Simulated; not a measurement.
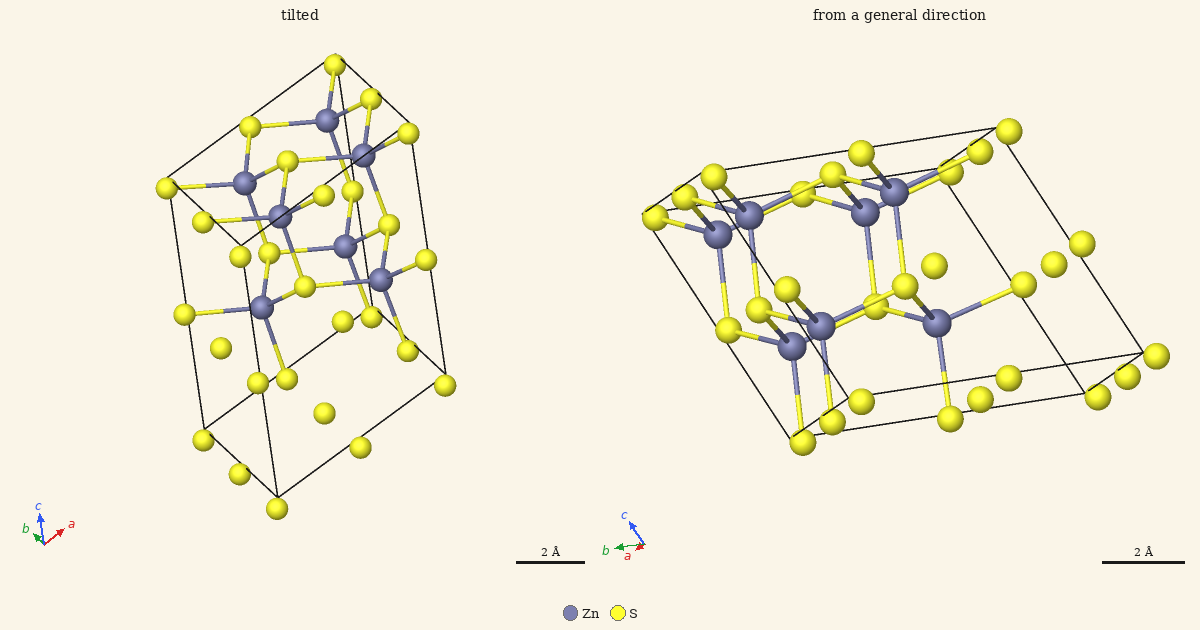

The image is a ball-and-stick drawing of a crystal, viewed slightly off an axis and from a general direction. The supercell is drawn as a box. The host is ZnS, in a cell of 16 sites, and the cell is neutral.

**Name the defect and give its surroundings.**

A zinc vacancy. Around the empty site lie four S at about 2.4 Å.

Results below were computed with DFT PBE, scalar-relativistic, plane waves, PAW; the settings were a basis cut at 420 eV, a 2×2×2 sampling of the Brillouin zone, Gaussian smearing of 0.01 eV, collinear spins.

**Does the defect carry a magnetic moment?**

Yes, a net moment of 1.3 μB per cell in this solution, though bands are partly filled on the k-mesh, so it needn't be a moment of the defect.

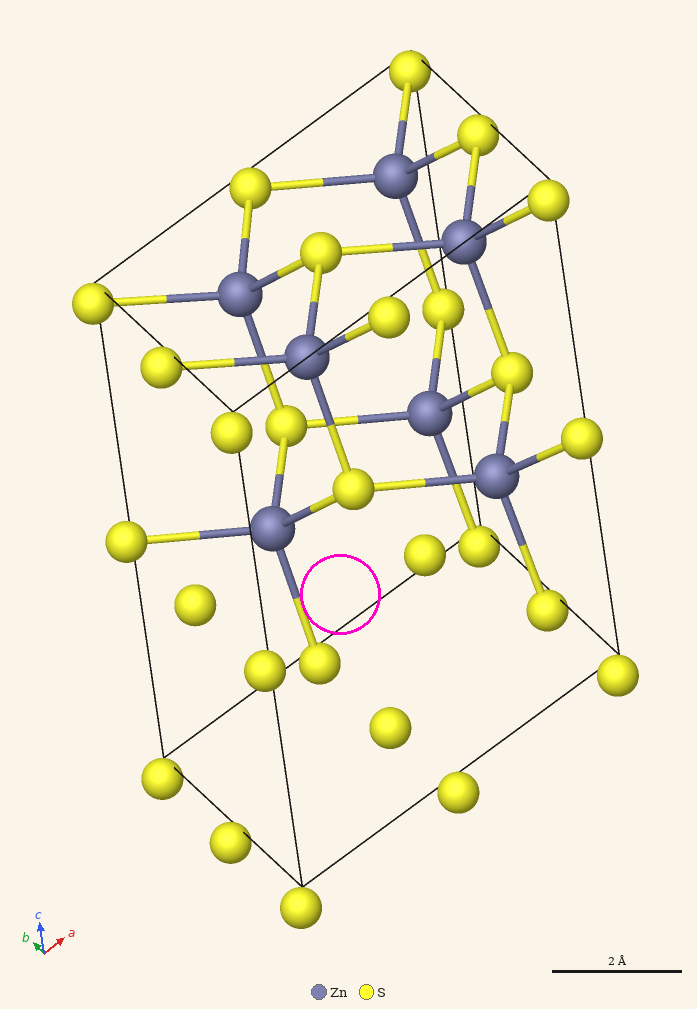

The same cell with a ring at the defect's site.

The atoms were relaxed in the host's cell with DFT PBE, scalar-relativistic, plane waves, PAW.

Time and hardware: the PBE relaxation behind this (15 atoms in its input) needed 4.6 min on 4 threads of AMD EPYC (Zen 3), with a peak memory of 1.2 GiB. The machine was shared, and the program was a development build.
